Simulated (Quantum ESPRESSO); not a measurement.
## Moments of KMnF3 from a parallel start

Does KMnF3 keep a moment from a parallel start?

Main program and level: Quantum ESPRESSO 7.5; PBE with U = 5 eV on Mn d (ortho-atomic projectors); plane waves with GBRV 1.5 PBE potentials, no spin-orbit coupling.

### Step 1. The structure

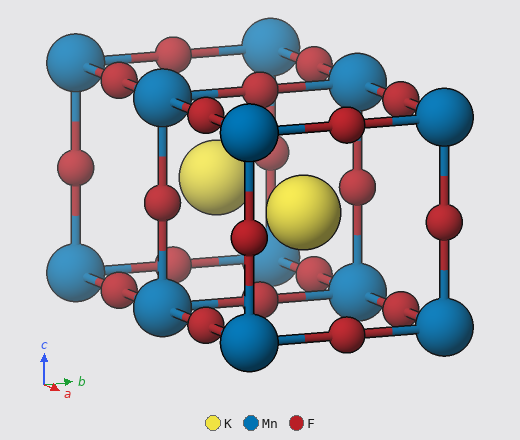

The starting structure, seen slightly off an axis (potassium yellow, manganese blue, fluorine red). 2×1×1 cells are drawn. Some periodic images of atoms are drawn too.

The cell comes from the Crystallography Open Database.

### Step 2. Run 1 (ferro +)

The signs are those of the starting moments on the seeded atoms, the atoms that are given a moment.

Contents of pw.in:

```
&CONTROL
  calculation = 'scf'
  prefix = 'pwscf'
  outdir = './tmp'
  pseudo_dir = './pseudo'
  disk_io = 'nowf'
/
&SYSTEM
  ibrav = 0
  celldm(1) = 8
  nat = 5
  ntyp = 3
  ecutwfc = 40
  ecutrho = 280
  nbnd = 34
  occupations = 'smearing'
  smearing = 'fd'
  degauss = 0.00999582
  nspin = 2
  starting_magnetization(1) = 0
  starting_magnetization(2) = 0.3
  starting_magnetization(3) = 0
/
&ELECTRONS
  conv_thr = 1d-08
  electron_maxstep = 150
  mixing_beta = 0.3
/
ATOMIC_SPECIES
K      39.0983 k_pbe_v1.4.uspp.F.UPF
Mn     54.9380 mn_pbe_v1.5.uspp.F.UPF
F      18.9984 f_pbe_v1.4.uspp.F.UPF
CELL_PARAMETERS alat
   0.9895787067368    0.0000000000000    0.0000000000000
   0.0000000000000    0.9895787067368    0.0000000000000
   0.0000000000000    0.0000000000000    0.9895787067368
ATOMIC_POSITIONS crystal
K       0.5000000000    0.5000000000    0.5000000000
Mn      0.0000000000    0.0000000000    0.0000000000
F       0.5000000000    0.0000000000    0.0000000000
F       0.0000000000    0.5000000000    0.0000000000
F       0.0000000000    0.0000000000    0.5000000000
K_POINTS automatic
6 6 6 0 0 0
HUBBARD {ortho-atomic}
U Mn-3d 5.0000
```

Run with:

```sh
> OMP_NUM_THREADS=1 mpirun -n 2 pw.x -nk 2 -in pw.in > pw.out
```

The program printed:

```text
Program PWSCF v.7.5 starts

     Message from routine setup:
     using ibrav=0 with symmetry is DISCOURAGED, use correct ibrav instead

     K-points division:     npool     =       2
     Subspace diagonalization in iterative solution of the eigenvalue problem:

     G-vector sticks info
     --------------------
     sticks:   dense  smooth     PW     G-vecs:    dense   smooth      PW
     Sum        1389     793    241                39127    17071    2945

     Using Slab Decomposition

     bravais-lattice index     =            0
     lattice parameter (alat)  =       8.0000  a.u.
     unit-cell volume          =     496.1591 (a.u.)^3
     number of atoms/cell      =            5
     number of atomic types    =            3
     number of electrons       =        45.00
     number of Kohn-Sham states=           34
     kinetic-energy cutoff     =      40.0000  Ry
     charge density cutoff     =     280.0000  Ry
     scf convergence threshold =      1.0E-08
     mixing beta               =       0.3000
     number of iterations used =            8  plain     mixing
     Exchange-correlation=  SLA  PW   PBX  PBC
                           (   1   4   3   4   0   0   0)
     Hubbard projectors: ortho-atomic
     Hubbard parameters of DFT+U (Dudarev formulation) in eV:
     U(Mn-3d) =  5.0000

     Internal variables: lda_plus_u =T, lda_plus_u_kind = 0

     Internal variables: orbital_resolved =F, hub_pot_fix =F, apply_U = F

     celldm(1)=   8.000000  celldm(2)=   0.000000  celldm(3)=   0.000000
     celldm(4)=   0.000000  celldm(5)=   0.000000  celldm(6)=   0.000000

     crystal axes: (cart. coord. in units of alat)
               a(1) = (   0.989579   0.000000   0.000000 )
               a(2) = (   0.000000   0.989579   0.000000 )
               a(3) = (   0.000000   0.000000   0.989579 )

     reciprocal axes: (cart. coord. in units 2 pi/alat)
               b(1) = (  1.010531  0.000000  0.000000 )
               b(2) = (  0.000000  1.010531  0.000000 )
               b(3) = (  0.000000  0.000000  1.010531 )

     PseudoPot. # 1 for K  read from file:
     k_pbe_v1.4.uspp.F.UPF
     Pseudo is Ultrasoft + core correction, Zval =  9.0
     Generated by new atomic code, or converted to UPF format
     Using radial grid of  841 points,  6 beta functions with:
                l(1) =   0
                l(2) =   0
                l(3) =   1
                l(4) =   1
                l(5) =   2
                l(6) =   2
     Q(r) pseudized with  6 coefficients,  rinner =    1.500   1.500   1.500
                                                       1.500   1.500

     PseudoPot. # 2 for Mn read from file:
     mn_pbe_v1.5.uspp.F.UPF
     Pseudo is Ultrasoft + core correction, Zval = 15.0
     Generated by new atomic code, or converted to UPF format
     Using radial grid of  859 points,  6 beta functions with:
                l(1) =   0
                l(2) =   0
                l(3) =   1
                l(4) =   1
                l(5) =   2
                l(6) =   2
     Q(r) pseudized with  8 coefficients,  rinner =    0.950   0.950   0.950
                                                       0.950   0.950

     PseudoPot. # 3 for F  read from file:
     f_pbe_v1.4.uspp.F.UPF
     Pseudo is Ultrasoft, Zval =  7.0
     Generated by new atomic code, or converted to UPF format
     Using radial grid of  799 points,  4 beta functions with:
                l(1) =   0
                l(2) =   0
                l(3) =   1
                l(4) =   1
     Q(r) pseudized with  8 coefficients,  rinner =    0.950   0.950   0.950

     atomic species   valence    mass     pseudopotential
     K                 9.00    39.09830     K ( 1.00)
     Mn               15.00    54.93800     Mn( 1.00)
     F                 7.00    18.99840     F ( 1.00)

     Starting magnetic structure
     atomic species   magnetization
     K               0.000
     Mn              0.300
     F               0.000

     48 Sym. Ops., with inversion, found

   Cartesian axes

     site n.     atom                  positions (alat units)
         1        K      tau(   1) = (   0.4947894   0.4947894   0.4947894  )
         2        Mn     tau(   2) = (   0.0000000   0.0000000   0.0000000  )
         3        F      tau(   3) = (   0.4947894   0.0000000   0.0000000  )
         4        F      tau(   4) = (   0.0000000   0.4947894   0.0000000  )
         5        F      tau(   5) = (   0.0000000   0.0000000   0.4947894  )

     number of k points=    20  Fermi-Dirac smearing, width (Ry)=  0.0100
                       cart. coord. in units 2pi/alat
        k(    1) = (   0.0000000   0.0000000   0.0000000), wk =   0.0046296
        k(    2) = (   0.0000000   0.0000000   0.1684218), wk =   0.0277778
        k(    3) = (   0.0000000   0.0000000   0.3368437), wk =   0.0277778
        k(    4) = (   0.0000000   0.0000000  -0.5052655), wk =   0.0138889
        k(    5) = (   0.0000000   0.1684218   0.1684218), wk =   0.0555556
        [... 15 further k-points ...]

     Dense  grid:    39127 G-vectors     FFT dimensions: (  45,  45,  45)

     Smooth grid:    17071 G-vectors     FFT dimensions: (  32,  32,  32)

     Check: negative core charge=   -0.000025
     Generating pointlists ...
     new r_m :   0.2886 (alat units)  2.3091 (a.u.) for type    1
     new r_m :   0.2041 (alat units)  1.6328 (a.u.) for type    2
     new r_m :   0.2041 (alat units)  1.6328 (a.u.) for type    3

     Initial potential from superposition of free atoms

     starting charge      43.9965, renormalised to      45.0000

     STARTING HUBBARD OCCUPATIONS:

     =================== HUBBARD OCCUPATIONS ===================
     ------------------------ ATOM    2 ------------------------
     Tr[ns(  2)] (up, down, total) =   5.00000  0.00000  5.00000
     Atomic magnetic moment for atom   2 =   5.00000
     [... lines left out ...]
     Number of occupied Hubbard levels =    5.0000

     Atomic wfc used for Hubbard projectors are orthogonalized

     Starting wfcs are   33 randomized atomic wfcs +    1 random wfcs

     Self-consistent Calculation

     iteration #  1     ecut=    40.00 Ry     beta= 0.30
     Davidson diagonalization with overlap
     ethr =  1.00E-02,  avg # of iterations =  6.8

     =================== HUBBARD OCCUPATIONS ===================
     ------------------------ ATOM    2 ------------------------
     Tr[ns(  2)] (up, down, total) =   4.96339  0.13385  5.09724
     Atomic magnetic moment for atom   2 =   4.82954
     [... lines left out ...]
     Number of occupied Hubbard levels =    5.0972

     Threshold (ethr) on eigenvalues was too large:
     Diagonalizing with lowered threshold

     Davidson diagonalization with overlap
     ethr =  8.52E-04,  avg # of iterations =  1.4

     total energy              =    -414.41780705 Ry
     estimated scf accuracy    <       0.39168704 Ry

     total magnetization       =     5.00 Bohr mag/cell
     absolute magnetization    =     5.00 Bohr mag/cell

     iteration #  2     ecut=    40.00 Ry     beta= 0.30
     Davidson diagonalization with overlap
     ethr =  8.70E-04,  avg # of iterations =  2.5

     total energy              =    -414.46270453 Ry
     estimated scf accuracy    <       0.04980967 Ry

     total magnetization       =     5.00 Bohr mag/cell
     absolute magnetization    =     5.00 Bohr mag/cell

     iteration #  3     ecut=    40.00 Ry     beta= 0.30
     Davidson diagonalization with overlap
     ethr =  1.11E-04,  avg # of iterations =  5.0

     negative rho (up, down):  0.000E+00 4.246E-04

     total energy              =    -414.47012049 Ry
     estimated scf accuracy    <       0.01542718 Ry

     total magnetization       =     5.00 Bohr mag/cell
     absolute magnetization    =     5.00 Bohr mag/cell

     [... further iterations left out ...]

     iteration #  8     ecut=    40.00 Ry     beta= 0.30
     Davidson diagonalization with overlap
     ethr =  3.71E-09,  avg # of iterations =  2.3

     negative rho (up, down):  0.000E+00 7.617E-04

     total energy              =    -414.47220806 Ry
     estimated scf accuracy    <       0.00000101 Ry

     total magnetization       =     5.00 Bohr mag/cell
     absolute magnetization    =     5.01 Bohr mag/cell

     iteration #  9     ecut=    40.00 Ry     beta= 0.30
     Davidson diagonalization with overlap
     ethr =  2.24E-09,  avg # of iterations =  2.6

     negative rho (up, down):  0.000E+00 7.610E-04

     total energy              =    -414.47220857 Ry
     estimated scf accuracy    <       0.00000047 Ry

     total magnetization       =     5.00 Bohr mag/cell
     absolute magnetization    =     5.01 Bohr mag/cell

     iteration # 10     ecut=    40.00 Ry     beta= 0.30
     Davidson diagonalization with overlap
     ethr =  1.05E-09,  avg # of iterations =  2.0

     negative rho (up, down):  0.000E+00 7.609E-04

     total energy              =    -414.47220867 Ry
     estimated scf accuracy    <       0.00000003 Ry

     total magnetization       =     5.00 Bohr mag/cell
     absolute magnetization    =     5.01 Bohr mag/cell

     iteration # 11     ecut=    40.00 Ry     beta= 0.30
     Davidson diagonalization with overlap
     ethr =  7.16E-11,  avg # of iterations =  3.8

     negative rho (up, down):  0.000E+00 7.608E-04

     Magnetic moment per site  (integrated on atomic sphere of radius R)
     atom   1 (R=0.289)  charge=  7.7144  magn=  0.0004
     atom   2 (R=0.204)  charge= 12.3283  magn=  4.2393
     atom   3 (R=0.204)  charge=  6.6959  magn=  0.0504
     atom   4 (R=0.204)  charge=  6.6959  magn=  0.0504
     atom   5 (R=0.204)  charge=  6.6959  magn=  0.0504

     End of self-consistent calculation

     =================== HUBBARD OCCUPATIONS ===================
     ------------------------ ATOM    2 ------------------------
     Tr[ns(  2)] (up, down, total) =   4.98757  0.19933  5.18691
     Atomic magnetic moment for atom   2 =   4.78824
     [... lines left out ...]
     Number of occupied Hubbard levels =    5.1869

     [... lines left out ...]
     the Fermi energy is     7.4749 ev

!    total energy              =    -414.47220874 Ry
     estimated scf accuracy    <          1.7E-09 Ry
     smearing contrib. (-TS)   =      -0.00000015 Ry
     internal energy E=F+TS    =    -414.47220859 Ry

     The total energy is F=E-TS. E is the sum of the following terms:
     one-electron contribution =    -248.04991466 Ry
     hartree contribution      =     144.54816599 Ry
     xc contribution           =     -64.22184860 Ry
     ewald contribution        =    -246.78561166 Ry
     Hubbard energy            =       0.03700034 Ry

     total magnetization       =     5.00 Bohr mag/cell
     absolute magnetization    =     5.01 Bohr mag/cell

     convergence has been achieved in  11 iterations

=------------------------------------------------------------------------------=
   JOB DONE.
=------------------------------------------------------------------------------=
```

It took 14 s on 2 MPI ranks of AMD EPYC 9B45 (Zen 5), shared host; peak memory 0.26 GiB; 27 s of CPU time.

Spin moment in the atom's sphere by atom:

| atom | spin moment in the atom's sphere (μB) |
| --- | --- |
| K1 | 0.00 |
| Mn2 | 4.24 |
| F3 | 0.05 |
| F4 | 0.05 |
| F5 | 0.05 |

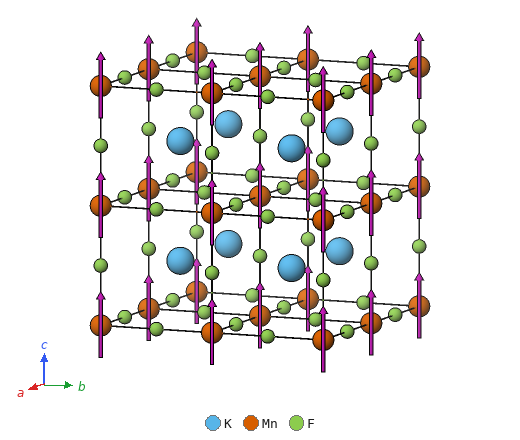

Spin moment in the atom's sphere as arrows, the longest 4.24 μB. Up and down stand for the sign. Arrows give size and sign along the axis of quantisation, drawn up and down the page. 2×2×2 cells are drawn. Some periodic images of atoms are drawn too.

This step gave:

* smearing term TS: 2.01e-6 eV
* magnetization: 5 μB
* absolute magnetization: 5.006 μB
* final state: ferromagnetic

(Continued in part 2 of 2.)

[Logs and program files are shortened in this print: banners, set-up blocks, solver, clock and traceback lines can be left out without a mark of their own.]

[Logs are printed without paths, hosts, clocks, repeated set-up lines and the standing remarks that a program may print on its own settings, such as how far it seeks lower states.]

[Hosts, paths, dates, database ids (printed as entryN), source tags and the programs' standing remarks are cut or masked in the printed files.]

[Where a cell is said to come from a database of computed structures, the database is the Materials Project.]
